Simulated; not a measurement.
Single-point calculation of CaMg

System: CaMg (2 atoms in the cell).
Method: DFT LDA, scalar-relativistic, plane waves, PAW, no spin polarisation.

The structure derives from a Materials Project entry. Figures and captions count atoms from 1; the log counts them from 0 in places.

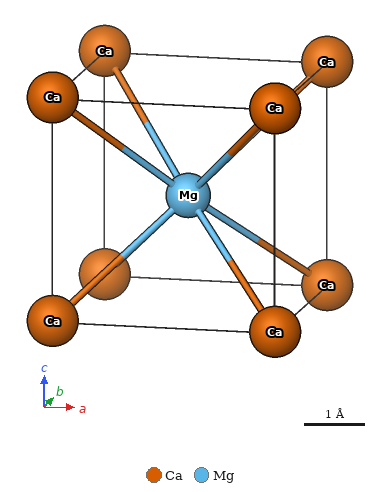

**Figure 1.** The structure (ball-and-stick view of the cell of the calculation, seen slightly off an axis). Near neighbours in the crystal (not all of them lie inside the picture): Ca has 8 Mg at 3.24 to 3.44 Å; Mg has 8 Ca at 3.24 to 3.44 Å.

### The input
```yaml
crystal:
  lattice:
    - [3.8582716525, 0.0, 0.0]
    - [0.0, 3.8582716525, 0.0]
    - [0.0, 0.0, 3.8582716525]
  atoms:
    - { symbol: Ca, position: [0.0, 0.0128258732, 0.0042752911] }
    - { symbol: Mg, position: [0.5, 0.4788506338, 0.4929502113] }
basis:
  ecutwfc: 520.0
kpoints:
  mp_grid: { grid: [12, 12, 12] }
hamiltonian:
  xc: lda
scf:
  occupations: { method: gaussian, width: 0.15 }
output:
  forces: true
  stress: true
  eigenvalues: true
  write_density: true
  write_potential: true
  elf: true
  volumetric_format: npy
```

Command:
```bash
dft run input.yaml --threads 1 --pin off --max-ram 2048MiB --backend cpu --events-out ev --progress --plain --runs-dir out
```

### What the program printed
```
Engine: dft, x86_64-unknown-linux-gnu
Pseudopotentials: kind: paw
Pseudopotential: Ca, paw, valence charge 10, recommended cutoff 420 eV (normal), Ca.paw
Pseudopotential: Mg, paw, valence charge 10, recommended cutoff 420 eV (normal), Mg.paw
Functional definition: SPW92
  exchange = slater_x
  correlation = pw_c
Crystal: 2 atoms, lattice volume = 57.435 Å³
Basis set: ecut = 520 eV, 1551 PW (Γ)
Bands: 14, of which v1, the nominal top of the filled ones, is band 10 counted from 1 (9 counted from 0)
Symmetry: 2 space group operations
Space group: Pm (ITA 6), of the structure as read, at distance tolerance 3.9e-5 Å
k-points: 518 of 1728 (time reversal used)
Non-local potential: Ca, projectors of the file, l = 0: 3, l = 1: 2, l = 2: 2
Non-local potential: Mg, projectors of the file, l = 0: 3, l = 1: 2, l = 2: 1
PAW form: soft (Blöchl's): semilocal exchange-correlation on the pseudo side does not see the compensation charge
PAW frozen core: Ca, regenerated for the run's functional, and the local potential with it (the file was generated under x = pbe(κ = 0.804, μ = 0.2195149727645171), c = pbe(β = 0.06672455060314922))
PAW frozen core: Mg, regenerated for the run's functional, and the local potential with it (the file was generated under x = pbe(κ = 0.804, μ = 0.2195149727645171), c = pbe(β = 0.06672455060314922))
PAW one-centre angular grid: Ca, 110 points (default); XC on 64 Gauss nodes
PAW one-centre angular grid: Mg, 110 points (default); XC on 64 Gauss nodes
Initial density: superposition of atomic densities (neutral atoms: chi_scale 0, normalization atom), corrected by the library's trained network
Initial wavefunctions: pseudopotential atomic-orbital guess
Functional: x = slater, c = lda
SCF iter   1: F=—  HF=-3674.405129 eV  |F-HF|=—  |Δ(HF+E_count)|=         —  Δρ=4.83e-3  dr2=5.37e-3  ethr=1.77e-3  ⟨swp⟩=5.8  Hψ=44150  notcnv=0
preconditioner: auto → none  [metal: Δε(μ)=0.006 eV  Ē_g=3.999 eV  σ=0.150 eV  W_gap=0.02  n_scr=6 (ndim 8)  ℏωp=9.8 eV  f_vac=0.000  D(μ)=1.69/eV (n_scr^D=18)  sad-step TF]
SCF iter   2: F=—  HF=-3674.401500 eV  |F-HF|=—  |Δ(HF+E_count)|=   3.63e-3  Δρ=2.27e-3  dr2=1.42e-3  ethr=2.68e-5  ⟨swp⟩=2.0  Hψ=13921  notcnv=0
SCF iter   3: F=—  HF=-3674.401172 eV  |F-HF|=—  |Δ(HF+E_count)|=   3.29e-4  Δρ=3.54e-4  dr2=3.66e-5  ethr=7.11e-6  ⟨swp⟩=2.0  Hψ=12480  notcnv=0
SCF iter   4: F=—  HF=-3674.401184 eV  |F-HF|=—  |Δ(HF+E_count)|=   1.24e-5  Δρ=9.68e-5  dr2=4.95e-6  ethr=1.83e-7  ⟨swp⟩=2.0  Hψ=9844  notcnv=0
iter 5 did not close the SCF: its close was put off for the readings that it lacked (scf_convergence_deferred on its scf_iter line)
SCF iter   5: F=-3674.401183 eV  HF=-3674.401183 eV  |F-HF|=4.17e-8  |Δ(HF+E_count)|=   9.73e-7  Δρ=1.43e-5  dr2=9.64e-8  ethr=2.47e-8  ⟨swp⟩=2.0  Hψ=10469  notcnv=0
SCF iter   6: F=-3674.401183 eV  HF=-3674.401183 eV  |F-HF|=2.31e-10  |Δ(HF+E_count)|=   8.67e-9  Δρ=1.65e-6  dr2=6.05e-10  ethr=4.82e-10  ⟨swp⟩=6.3  Hψ=44538  notcnv=0
SCF 1 converged in 6 iterations: F = -3674.401183 eV  dr2 = 6.05e-10
  greatest PAW one-centre occupation: 1.000 electrons in one spin orbital (limit 2), on the Mg atom at site 1 (counted from 0), in its partial waves of l = 1
```

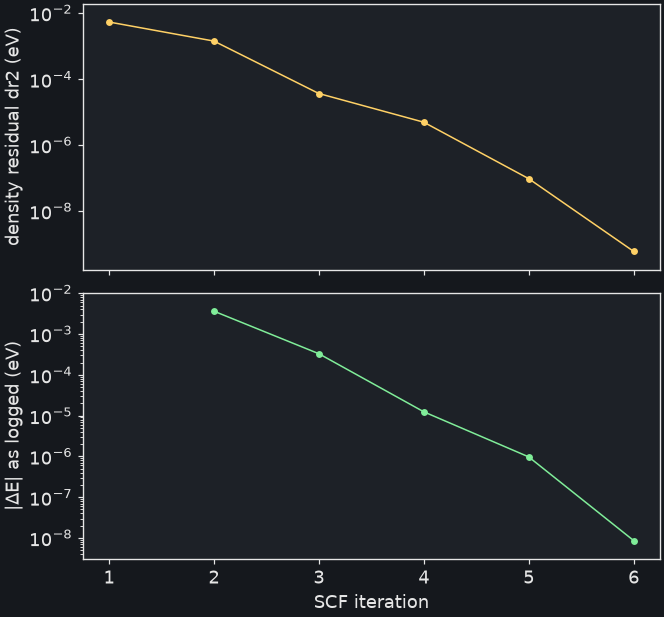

**Figure 2.** Convergence of the self-consistent field: density residual dr2 and size of the energy change against the SCF iteration. The residual falls at every step.

```
SCF converged after 6 iterations
Free energy (F): -3674.401183 eV
Harris-Foulkes:  -3674.401183 eV  (|F-HF|=2.31e-10)
Internal energy: -3674.382009 eV  (E = F + TS)
E sigma→0 (E₀):  -3674.391596 eV
Entropy (-TS):   -0.019174 eV (-9.587 meV/atom)
Fermi energy:    5.715546 eV
--- Per-component energies (eV) ---
  E_band       = -513.075605
  E_kinetic    = 352.295755
  E_local      = -2438.507213  (includes V_loc(G=0)·N_el)
  E_nonlocal   = 164.150651
  E_hartree    = 854.840772
  E_xc         = -162.697724
  E_vxc        = -205.719545  (∫ρ·V_xc dr)
  E_paw        = -1087.682107  (= ΣΔE_a)
  E_vpaw       = -94.976696  (= ΣTr[D̂ρ^β])
  E_aug_tail   = -0.000004  (compensation charges beyond the density's cutoff)
  E_ewald      = -1357.215784
  E_core_change = 0.433645  (= ΣΔE_core)
  E_smearing   = -0.019174  (= −TS)
  E_closure    = 0.000000  (closes the sum)
  Σ components = -3674.401183   (vs F -3674.401183, Δ=0.00e0)
--- Forces (eV/Å), atoms counted from 1 ---
  atom   1  Ca     0.00000000    -0.32651374    -0.11140384
  atom   2  Mg     0.00000000     0.32651592     0.11140455
  max |Σ_I F_I| component: 2.17e-6 eV/Å
--- Stress (GPa, compression-positive) ---
        0.229621       0.000000       0.000000
        0.000000       0.039658       0.095111
        0.000000       0.095111       0.207976
  P = ⅓ Tr σ = 0.1591 GPa (1.591 kbar)
--- Band table (eV; the first three rows and the last of 518) ---
  k-point 0: bands = ["-69.3163", "-36.7439", "-36.7436", "-36.7428", "-35.2203", "-16.4475", "-16.4467", "-16.4459", "0.3915", "6.6427", "6.6434", "9.6095", "9.6153", "9.6407"]
  k-point 1: bands = ["-69.3163", "-36.7440", "-36.7436", "-36.7428", "-35.2198", "-16.4535", "-16.4461", "-16.4461", "0.4691", "6.5417", "6.6843", "9.2892", "9.3060", "9.6532"]
  k-point 2: bands = ["-69.3163", "-36.7442", "-36.7435", "-36.7429", "-35.2186", "-16.4717", "-16.4446", "-16.4445", "0.6996", "6.1768", "6.8032", "8.8712", "8.8915", "9.5664"]
  k-point 517: bands = ["-69.3161", "-36.7453", "-36.7450", "-36.7442", "-35.2019", "-16.5213", "-16.5206", "-16.5197", "5.3214", "5.3376", "5.3389", "7.3427", "8.6625", "8.6643"]
```

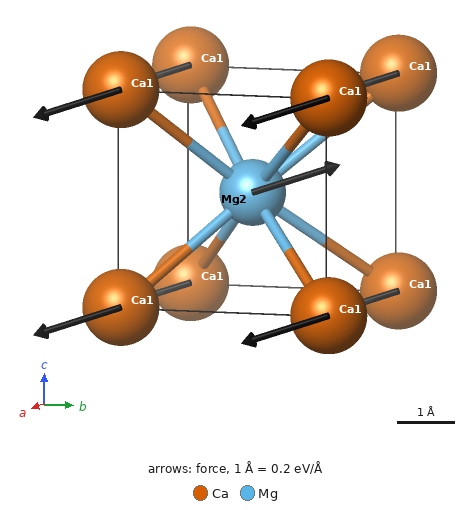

**Figure 3.** Forces on the atoms as black arrows (ball-and-stick view of the cell of the calculation, seen slightly off an axis; atoms are numbered from 1 in the order of the input). The largest act on Mg2 (0.34 eV/Å); Ca1 (0.34 eV/Å). The geometry is not a stationary point of this energy.

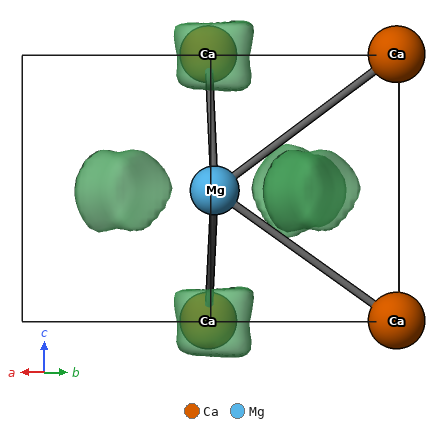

**Figure 4.** Isosurface of the electron localisation function at 0.65 (green), seen along [110]. Core shells and regions of very low density are left out. Sticks mark near contacts. The outline is the cell set on symmetry axes. Profiles from the grid: Ca–Mg (3.24 Å): the ELF is about 0.30 at the midpoint (no localised pair between them). Ca–Mg (3.29 Å): the ELF is about 0.30 at the midpoint; no shared electron pair. The fields are those of the smooth PAW valence density.

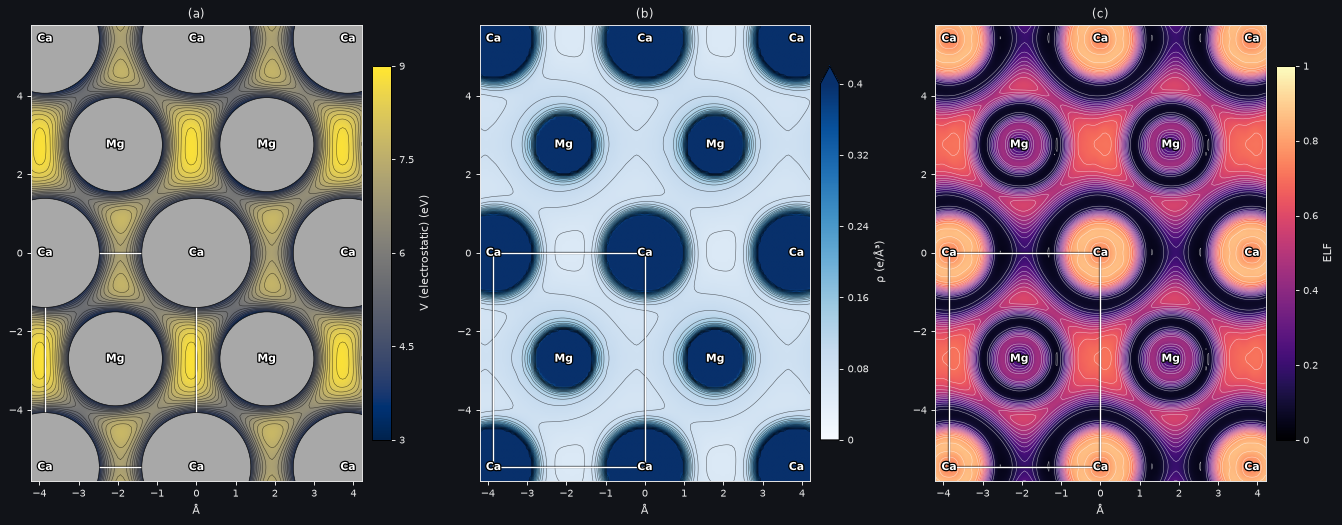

**Figure 5.** (a) electrostatic potential (local pseudopotential plus Hartree) felt by an electron; (b) valence electron density; (c) electron localisation function on the (011) plane of the conventional cell. Grey discs, where drawn, cover atomic cores. The plane passes through Ca and Mg nuclei. Ca–Mg (3.24 Å): ρ at the midpoint is about 0.09 e/Å³; the ELF is about 0.30 at the midpoint; no localised pair between them. Ca–Mg (3.29 Å): the density is about 0.08 e/Å³ at the midpoint; the ELF is about 0.30 at the midpoint; no shared electron pair. Ca–Mg (3.39 Å): ρ is about 0.08 e/Å³ halfway; the ELF is about 0.30 at the midpoint; no localised pair between them. Ca–Mg (3.44 Å): the density is about 0.07 e/Å³ at the midpoint; the ELF is about 0.30 at the midpoint (no shared electron pair). Away from the nuclei the density in this plane falls to 0.05 e/Å³ at its lowest. The strong features right at Ca lie inside the PAW spheres (semicore, d or f shells) and say nothing about bonding. Outside the cores the potential energy rises away from the atoms and is highest about 1.9 Å from the nearest atoms; outside the discs it spans about 5 eV, and its zero is arbitrary.

### Key numbers

```csv
quantity,value
outcome,converged
space group (tolerance 0.01 Å),Pm (6)
electrons treated,20
free energy,−3674.4012 eV
Fermi energy,5.716 eV
gap on the k-point mesh,none (metallic)
pressure,0.16 GPa
largest force (length of the vector),0.345 eV/Å
hardware,"1 thread of AMD EPYC (Zen 5), 32 GiB of memory available, shared host"
wall time,16 s
peak memory,0.84 GiB
```
